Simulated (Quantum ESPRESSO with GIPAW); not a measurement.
# ¹¹⁹Sn powder pattern of SnCl₂ at rest

SnCl₂ (space group Pnma, No. 62). GIPAW with PBEsol, as programmed for Quantum ESPRESSO, gave the shielding tensors, after the atoms had been relaxed in the given cell. The plot shows what the Sn site would give in a powder that doesn't spin, from the shielding tensor alone; couplings to other nuclei are left out, and 3.9 ppm of broadening is added. No reference line is used, so all values count from the isotropic shift.

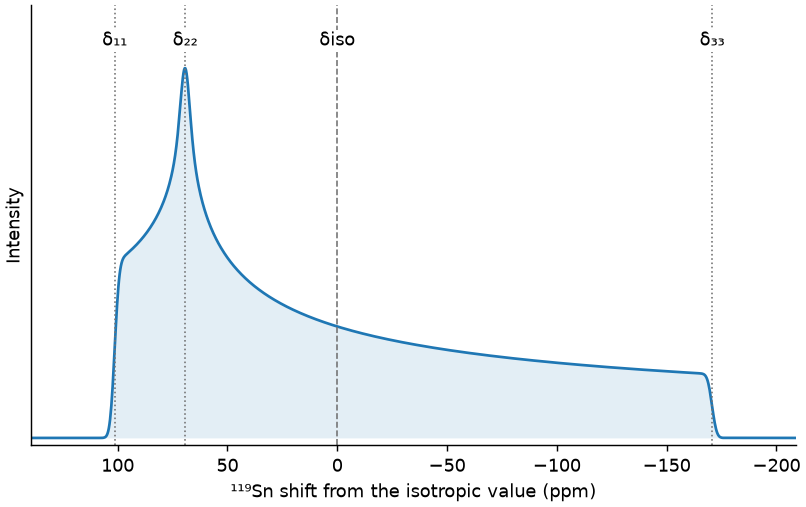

Each Sn atom has five Cl at 2.64 to 3.01 Å. The pattern's two ends give δ₁₁ = 101.4 ppm and δ₃₃ = −170.7 ppm, its peak δ₂₂ = 69.3 ppm. The span is 272.1 ppm and the skew 0.76. Fast spinning at the magic angle would gather all this into one line at zero, the mean of the three. Spin–orbit coupling, which Sn would call for, is left out.

Values given without a source come from calculations.

Wall times in the study that this comes from, which may hold more runs than are used here (PBEsol, SnCl2, 12 atoms, k-mesh 4×6×3, cutoff 55 Ry), all on 4 MPI ranks of Arm Neoverse V1, shared host:

| program | run | wall time |
| --- | --- | --- |
| Quantum ESPRESSO | SCF | 2.1 min |
| Quantum ESPRESSO's gipaw.x | NMR shieldings | 30 min |

Each time is that of one step. Some steps read the files of earlier runs, which need not all be listed here.

[This study's Quantum ESPRESSO runs used a patched development version (8.0dev).]
